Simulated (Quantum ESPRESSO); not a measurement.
# Sn K ELNES/XANES of SnP (Fm-3m) from DFT, part 2 of 3

What does one-electron theory with a core hole give for the Sn K edge of SnP (Fm-3m)?

Quantum ESPRESSO 7.5; X-ray absorption near-edge structure, plane-wave PAW LDA, one-electron final states by a Lanczos continued fraction.

So far. Step 2 (Ground state of the crystal): The mesh shows no gap, so the system is treated as a metal and the core electron is put at the Fermi level (neutral cell). Step 3 (Spectrum without a core hole, Sn atom 1): Main maxima below 30 eV (height): 7.3 eV (1.10) and 17.5 eV (1.03). A K edge sees empty p states on the absorber.

## Step 6: Supercell with XCH, Sn atom 1

Level of this step: plane-wave PAW DFT, LDA, scalar-relativistic, self-consistent field (Quantum ESPRESSO).

The holes are 5.6 Å apart. The excited electron is kept in the cell, where it fills the lowest empty states and screens the hole.

Contents of scf.in:

```
&control
   calculation='scf', prefix='x', pseudo_dir='../pp', outdir='tmp', tprnfor=.true.
/
&system
   ibrav=0, nat=8, ntyp=3, nbnd=48
   ecutwfc=47, ecutrho=280
   occupations='smearing', smearing='mv', degauss=0.015
/
&electrons
   conv_thr=8.0e-08, electron_maxstep=120
   mixing_beta=0.5
/
ATOMIC_SPECIES
Sn0 1.0 Sn.lda-dn-kjpaw-1sch.UPF
Sn 1.0 Sn.lda-dn-kjpaw.UPF
P 1.0 P.lda-nl-kjpaw.UPF
CELL_PARAMETERS angstrom
  0.00000000 0.00000000 5.55867269
  5.55867269 0.00000000 0.00000000
  0.00000000 5.55867269 0.00000000
ATOMIC_POSITIONS crystal
Sn0  0.50000000 0.50000000 0.50000000
Sn   0.50000000 0.00000000 0.00000000
Sn   0.00000000 0.00000000 0.50000000
Sn   0.00000000 0.50000000 0.00000000
P    0.00000000 0.00000000 0.00000000
P    0.00000000 0.50000000 0.50000000
P    0.50000000 0.50000000 0.00000000
P    0.50000000 0.00000000 0.50000000
K_POINTS automatic
5 5 5 0 0 0
```

Launch:

```bash
> OMP_NUM_THREADS=1 mpirun --oversubscribe --bind-to none -np 4 pw.x -nk 4 -in scf.in > scf.out
```

Output:

```text
     [... banner and references ...]
[banner, memory and clock lines left out]
using ibrav=0 with symmetry is DISCOURAGED, use correct ibrav instead

     G-vector sticks info

     bravais-lattice index     =            0
     lattice parameter (alat)  =      10.5044  a.u.
     unit-cell volume          =    1159.0706 (a.u.)^3
     number of atoms/cell      =            8
     number of atomic types    =            3
     number of electrons       =        77.00
     number of Kohn-Sham states=           48
     kinetic-energy cutoff     =      47.0000  Ry
     charge density cutoff     =     280.0000  Ry
     scf convergence threshold =      8.0E-08
     mixing beta               =       0.5000
     number of iterations used =            8  plain     mixing
     Exchange-correlation= SLA  PZ   NOGX NOGC
                           (   1   1   0   0   0   0   0)

     celldm(1)=  10.504369  celldm(2)=   0.000000  celldm(3)=   0.000000
     celldm(4)=   0.000000  celldm(5)=   0.000000  celldm(6)=   0.000000

     crystal axes: (cart. coord. in units of alat)
               a(1) = (   0.000000   0.000000   1.000000 )
               a(2) = (   1.000000   0.000000   0.000000 )
               a(3) = (   0.000000   1.000000   0.000000 )

     reciprocal axes: (cart. coord. in units 2 pi/alat)
               b(1) = (  0.000000  0.000000  1.000000 )
               b(2) = (  1.000000  0.000000  0.000000 )
               b(3) = (  0.000000  1.000000  0.000000 )

     PseudoPot. #1 for Sn:     Pseudo is Projector augmented-wave + core cor, Zval = 15.0

     PseudoPot. #2 for Sn:     Pseudo is Projector augmented-wave + core cor, Zval = 14.0

[...]
Davidson diagonalization with overlap
     ethr =  1.08E-10,  avg # of iterations =  2.6

     End of self-consistent calculation

          k = 0.0000 0.0000 0.0000 (  6355 PWs)   bands (ev):

   -19.4081 -19.4081 -19.3979 -19.3979 -19.3979 -11.2474 -11.2322 -11.2322
   -11.1935 -11.1935 -11.1935 -11.1789 -11.1789 -11.1784 -11.1706 -11.1706
   -11.1706 -11.1356 -11.1356 -11.1356  -3.2368  -0.2095   0.0531   0.0531
     3.3211   3.8800   3.8800   3.8800   4.8315   4.8315   6.3765   6.3765
     6.3765   6.7187   6.7187   6.7187   8.0040   8.8228   8.8228   8.8228
    12.5751  12.5751  12.5751  15.3786  15.3786  15.3786  15.8318  17.2980

     [... bands of 9 further k-points ...]

     the Fermi energy is    10.2960 ev

!    total energy              =   -1931.23720491 Ry
     total all-electron energy =    -49951.439326 Ry
     estimated scf accuracy    <          8.0E-09 Ry
     smearing contrib. (-TS)   =      -0.00208209 Ry
     internal energy E=F+TS    =   -1931.23512282 Ry

     The total energy is F=E-TS. E is the sum of the following terms:
     one-electron contribution =    -221.18701051 Ry
     hartree contribution      =     167.05912927 Ry
     xc contribution           =    -208.97951989 Ry
     ewald contribution        =    -457.46481804 Ry
     one-center paw contrib.   =   -1210.66290365 Ry

     convergence has been achieved in   9 iterations

     Forces acting on atoms (cartesian axes, Ry/au):

     atom    1 type  1   force =     0.00000000    0.00000000    0.00000000
     atom    2 type  2   force =     0.00000000    0.00000000    0.00000000
     atom    3 type  2   force =     0.00000000    0.00000000    0.00000000
[...]
atom    7 type  3   force =     0.00000000    0.00000000    0.00000000
     atom    8 type  3   force =     0.00000000    0.00000000    0.00000000

     Total force =     0.000000     Total SCF correction =     0.000000

     XML data file, charge density, pseudopotentials, collected wavefunctions
```

Elapsed: 17 s, on 4 MPI ranks of Intel Xeon Platinum 8488C (Sapphire Rapids), shared host; peak memory 0.21 GiB.

Energy with the hole: -679623.954 eV, cores included.

## Step 7: Spectrum with XCH, Sn atom 1

The Lanczos recursion gives the spectrum without computing empty bands; each polarisation needs a run of its own on the full k mesh. xe0 is set between filled and empty states, and states below it are cut, here at the Fermi level, which holds the excited electron. The file of filecore holds the core orbital, taken from the hole-free data set.

Contents of xspectra.in:

```
&input_xspectra
   calculation='xanes_dipole', edge='K'
   prefix='x', outdir='tmp', xiabs=1, xe0=10.296
   xonly_plot=.false., x_save_file='xanes.sav'
   xniter=3000, xcheck_conv=20, xerror=0.005
   xcoordcrys=.false., xepsilon(1)=1, xepsilon(2)=0, xepsilon(3)=0
/
&plot
   xnepoint=501, xemin=-10, xemax=70, terminator=.true., cut_occ_states=.true.
   xgamma=0.4
/
&pseudos
   filecore='../Sn.wfc'
/
&cut_occ
   cut_desmooth=0.1, cut_stepl=0.05, cut_stepu=0.05, cut_ierror=1e-5
/
4 4 4 0 0 0
```

Launch:

```bash
> OMP_NUM_THREADS=1 mpirun --oversubscribe --bind-to none -np 4 xspectra.x -nk 4 -in xspectra.in > xspectra.out
```

Output:

```text
     [... banner and references ...]
Reading input_file

     calculation: xanes_dipole

     xepsilon  [cartesian coordinates]:   1.000000   0.000000   0.000000

     xonly_plot: FALSE
        => complete calculation: Lanczos + spectrum plot

     filecore (core-wavefunction file): ../Sn.wfc

     main plot parameters:
        cut_occ_states: TRUE
        gamma_mode:  constant
        -> using xgamma [eV]:  0.40
        xemin [eV]: -10.00
        xemax [eV]:  70.00
        xnepoint:  501
        xe0 [eV]:  10.296000 (energy zero read in input file)

     WARNING: variable ef_r is obsolete

                      Reading SCF save directory: x.save

     tmp/x.save/

     Exchange-correlation= PZ
                           (   1   1   0   0   0   0   0)

     G-vector sticks info

                           Getting the Fermi energy

     From SCF save directory:
        ehomo [eV]:   10.6507 (highest occupied level)
        elumo [eV]:   10.6948 (lowest occupied level)
        ef    [eV]:   10.6507

     -> ef (in eV) will be written in x_save_file

                           Energy zero of the spectrum

     -> ef will NOT be used as energy zero of the spectrum
       (because xe0 read in input file)

     G-vector sticks info

     bravais-lattice index     =            0
     lattice parameter (alat)  =      10.5044  a.u.
     unit-cell volume          =    1159.0706 (a.u.)^3
     number of atoms/cell      =            8
     number of atomic types    =            3
     number of electrons       =        77.00
     number of Kohn-Sham states=           48
     kinetic-energy cutoff     =      47.0000  Ry
     charge density cutoff     =     280.0000  Ry
     Exchange-correlation= PZ
                           (   1   1   0   0   0   0   0)

     celldm(1)=  10.504369  celldm(2)=   0.000000  celldm(3)=   0.000000
     celldm(4)=   0.000000  celldm(5)=   0.000000  celldm(6)=   0.000000

     crystal axes: (cart. coord. in units of alat)
               a(1) = (   0.000000   0.000000   1.000000 )
               a(2) = (   1.000000   0.000000   0.000000 )
               a(3) = (   0.000000   1.000000   0.000000 )

     reciprocal axes: (cart. coord. in units 2 pi/alat)
               b(1) = (  0.000000  0.000000  1.000000 )
               b(2) = (  1.000000  0.000000  0.000000 )
               b(3) = (  0.000000  1.000000  0.000000 )

     PseudoPot. #1 for Sn:     Pseudo is Projector augmented-wave + core cor, Zval = 15.0

     PseudoPot. #2 for Sn:     Pseudo is Projector augmented-wave + core cor, Zval = 14.0

     ../pp/P.lda-nl-kjpaw.UPF
     Pseudo is Projector augmented-wave + core cor, Zval =  5.0
     Shape of augmentation charge: PSQ
     Using radial grid of 1147 points,  4 beta functions with:
                l(1) =   0
                l(2) =   0
                l(3) =   1
                l(4) =   1
     Q(r) pseudized with 0 coefficients

     atomic species   valence    mass     pseudopotential
     Sn0              15.00     1.00000     Sn( 1.00)
     Sn               14.00     1.00000     Sn( 1.00)
     P                 5.00     1.00000     P ( 1.00)

     48 Sym. Ops., with inversion, found

   Cartesian axes

     site n.     atom                  positions (alat units)
         1        Sn0    tau(   1) = (   0.5000000   0.5000000   0.5000000  )
         2        Sn     tau(   2) = (   0.0000000   0.0000000   0.5000000  )
         3        Sn     tau(   3) = (   0.0000000   0.5000000   0.0000000  )
         4        Sn     tau(   4) = (   0.5000000   0.0000000   0.0000000  )
         5        P      tau(   5) = (   0.0000000   0.0000000   0.0000000  )
         6        P      tau(   6) = (   0.5000000   0.5000000   0.0000000  )
         7        P      tau(   7) = (   0.5000000   0.0000000   0.5000000  )
         8        P      tau(   8) = (   0.0000000   0.5000000   0.5000000  )

     number of k points=    64  Marzari-Vanderbilt smearing, width (Ry)=  0.0150
                       cart. coord. in units 2pi/alat
[...]
k(    4) = (   0.0000000   0.7500000   0.0000000), wk =   0.0312500
        k(    5) = (   0.2500000   0.0000000   0.0000000), wk =   0.0312500
[...]
k(   62) = (   0.7500000   0.2500000   0.7500000), wk =   0.0312500
        k(   63) = (   0.7500000   0.5000000   0.7500000), wk =   0.0312500
        k(   64) = (   0.7500000   0.7500000   0.7500000), wk =   0.0312500

     Dense  grid:    91911 G-vectors     FFT dimensions: (  60,  60,  60)

     Smooth grid:    50541 G-vectors     FFT dimensions: (  45,  45,  45)

     The potential is recalculated from file :
     tmp/x.save/charge-density

     Starting wfcs are   52 atomic wfcs
     Checking if some PAW data can be deallocated...

               Reading core wavefunction file for the absorbing atom

     ../Sn.wfc successfully read

                              Attributing the PAW radii
                     for the absorbing atom [units: Bohr radius]

        PAW proj 1: r_paw(l= 0)= 3.00  (1.5*r_cut)
        PAW proj 2: r_paw(l= 0)= 3.00  (1.5*r_cut)
        PAW proj 3: r_paw(l= 1)= 3.45  (1.5*r_cut)
        PAW proj 4: r_paw(l= 1)= 3.45  (1.5*r_cut)
        PAW proj 5: r_paw(l= 2)= 2.40  (1.5*r_cut)
        PAW proj 6: r_paw(l= 2)= 2.40  (1.5*r_cut)

        NB: The calculation will not necessary use all these r_paw values.
            - For a edge in the electric-dipole approximation,
              only the r_paw(l=1) values are used.
            - For a K edge in the electric-quadrupole approximation,
              only the r_paw(l=2) values are used.

            - For a L2 or L3 edge in the electric-quadrupole approximation,

              all projectors (s, p and d) are used.

                          Starting XANES calculation
                     in the electric dipole approximation

     Method of calculation based on the Lanczos recursion algorithm
        - STEP 1: Construction of a kpoint-dependent Lanczos basis,
          in which the Hamiltonian is tridiagonal (each 'iter'
          corresponds to the calculation of one more Lanczos vector)
        - STEP 2: Calculation of the cross-section as a continued fraction
          averaged over the k-points.

     ... Begin STEP 1 ...

        Radial transition matrix element(s) used in the calculation of the
        initial vector of the Lanczos basis (|tilde{phi}_abs> normalized)
        | For PAW proj. (l=1) #1: radial matrix element =   0.001160904
        | For PAW proj. (l=1) #2: radial matrix element =   0.002120382

NB: the    16 k-point are not all listed below because npool=  4
        |-------------------------------------------------------------
        ! k-point #     1:  ( 0.0000,  0.0000,  0.0000),  0.0312,   1
        |-------------------------------------------------------------
 okvan= T
        |   Norm of the initial Lanczos vector: 0.15720774E-02
        |   Estimated error at iter     20:   1.00678313
        |   Estimated error at iter     40:   0.63982122
        |   Estimated error at iter     60:   0.38075760
        |   Estimated error at iter     80:   0.41829286
        |   Estimated error at iter    100:   0.17139289
[...]
!   => CONVERGED at iter    180 with error=  0.00043677
        |-------------------------------------------------------------
        ! k-point #     2:  ( 0.0000,  0.2500,  0.0000),  0.0312,   1
        |-------------------------------------------------------------
 okvan= T
        |   Norm of the initial Lanczos vector: 0.15720755E-02
[...]
!   => CONVERGED at iter    420 with error=  0.00281965
        |-------------------------------------------------------------
     [... 13 further k-points ...]
        ! k-point #    16:  ( 0.7500,  0.7500,  0.0000),  0.0312,   1
        |-------------------------------------------------------------
 okvan= T
        |   Norm of the initial Lanczos vector: 0.15720748E-02
[...]
|   Estimated error at iter    500:   0.01433806
        |   Estimated error at iter    520:   0.00649198
        |   Estimated error at iter    540:   0.00697932
        !   => CONVERGED at iter    560 with error=  0.00348016

     Results of STEP 1 successfully written in x_save_file
     x_save_file name:
     ->  xanes.sav
     x_save_file version:  2

     ... End STEP 1 ...

     ... Begin STEP 2 ...

     The spectrum is calculated using the following parameters:
        xe0 [eV]:   10.2960
        the occupied states are elimintate from the spectrum
        xemin [eV]: -10.00
        xemax [eV]:  70.00
        xnepoint:  501
        constant broadening parameter [eV]:    0.400
        Core level energy [eV]: -0.2920E+05
         (from electron binding energy of neutral atoms in X-ray data booklet)

     Cross-section successfully written in xanes.dat

     ... End STEP 2 ...

                                END JOB XSpectra
```

The job ended after 31 s (4 MPI ranks; peak memory 0.15 GiB).

The Sn K spectrum, Sn atom 1, excited-electron core hole (neutral cell) (energy from the energy zero of the input (xe0, at the border of filled and empty states); intensity scaled to a mean of 1 over the first 20 eV; folded afterwards to Lorentzian half width 4.25 eV; the points at xe0, where the cut of filled states can leave a spike, are interpolated):

```csv
E (eV),intensity
-2.0,0.47
-0.5,0.63
1.0,0.81
2.5,0.98
4.0,1.08
5.5,1.10
7.0,1.07
8.5,1.03
10.0,1.00
11.5,1.00
13.0,1.00
14.5,1.00
16.0,1.01
17.5,1.00
19.0,0.98
20.5,0.95
22.0,0.94
23.5,0.95
25.0,0.98
26.5,1.03
28.0,1.06
29.5,1.08
31.0,1.10
```

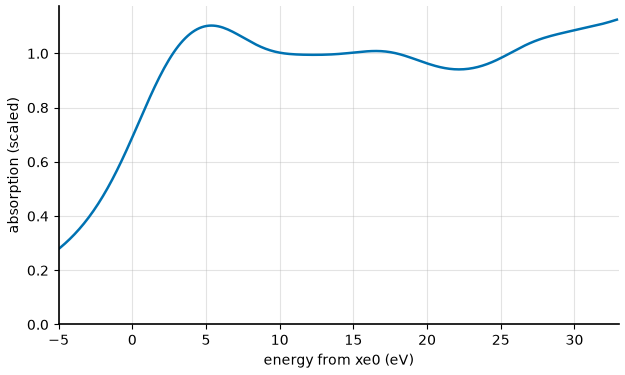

The Sn K edge, Sn atom 1, excited-electron core hole (neutral cell): main maxima at 5.4 eV.

Main maxima below 30 eV (height): 5.4 eV (1.10). 

## Step 8: Spectrum with XCH, other settings, Sn atom 1

A test of how far the spectrum depends on this setting.

Changed against the first core-hole run: k mesh from sound to coarse.

Edit xspectra.in of step 7 so:

```diff
@@ -17,2 +17,2 @@
 /
-4 4 4 0 0 0
+3 3 3 0 0 0
```

Output:

```text
     [... banner and references ...]
Reading input_file

     calculation: xanes_dipole

     xepsilon  [cartesian coordinates]:   1.000000   0.000000   0.000000

     xonly_plot: FALSE
        => complete calculation: Lanczos + spectrum plot

     filecore (core-wavefunction file): ../Sn.wfc

     main plot parameters:
        cut_occ_states: TRUE
        gamma_mode:  constant
        -> using xgamma [eV]:  0.40
        xemin [eV]: -10.00
        xemax [eV]:  70.00
        xnepoint:  501
        xe0 [eV]:  10.296000 (energy zero read in input file)

[...]
x_save_file name:
     ->  xanes.sav
     x_save_file version:  2

     ... End STEP 1 ...

     ... Begin STEP 2 ...

     The spectrum is calculated using the following parameters:
        xe0 [eV]:   10.2960
        the occupied states are elimintate from the spectrum
        xemin [eV]: -10.00
        xemax [eV]:  70.00
        xnepoint:  501
        constant broadening parameter [eV]:    0.400
        Core level energy [eV]: -0.2920E+05
         (from electron binding energy of neutral atoms in X-ray data booklet)

     Cross-section successfully written in xanes.dat

     ... End STEP 2 ...

                                END JOB XSpectra
```

Run time: 15 s. Hardware: 4 MPI ranks; peak memory 0.15 GiB.

These settings depart from the first run's and aren't meant as converged.

The scaled spectrum changes by 3 % r.m.s. The highest intensity below 24 eV goes from 5.4 eV (1.10) to 5.2 eV (1.11).

```csv
E (eV),first run,this run
-2.0,0.47,0.53
-0.5,0.63,0.71
1.0,0.81,0.89
2.5,0.98,1.02
4.0,1.08,1.09
5.5,1.10,1.11
7.0,1.07,1.08
8.5,1.03,1.02
10.0,1.00,0.99
11.5,1.00,0.97
13.0,1.00,0.98
14.5,1.00,0.99
16.0,1.01,0.99
17.5,1.00,0.98
19.0,0.98,0.95
20.5,0.95,0.93
22.0,0.94,0.92
23.5,0.95,0.94
25.0,0.98,0.97
26.5,1.03,0.99
28.0,1.06,1.02
29.5,1.08,1.05
31.0,1.10,1.08
```

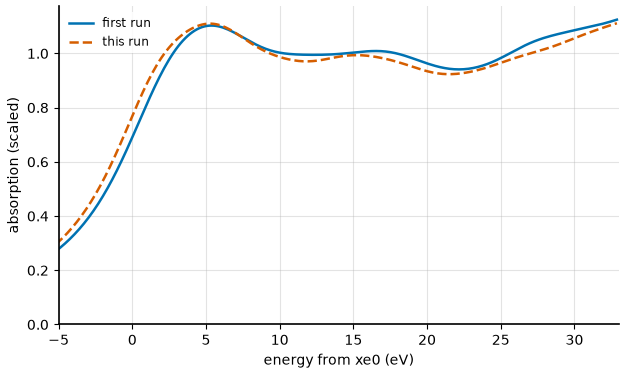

This run beside the first core-hole run.

[end of part 2 of 3]

[Banner, clock and machine lines of the logs are left out without a mark of their own.]

[Logs are printed without paths, hosts, clocks, repeated set-up lines and the standing remarks that a program may print on its own settings, such as how far it seeks lower states.]

[Hosts, paths, dates, database ids (printed as entryN), source tags and the programs' standing remarks are cut or masked in the printed files.]

[Lists of maxima count a maximum above −3 eV only where it reaches 4 % of the highest in the window and stands out from its surroundings by 2 % of it (1.5 % where it reaches 55 %); shoulders and weaker maxima are passed over, and of the rest the first, up to two pre-edge ones and the few strongest are named.]
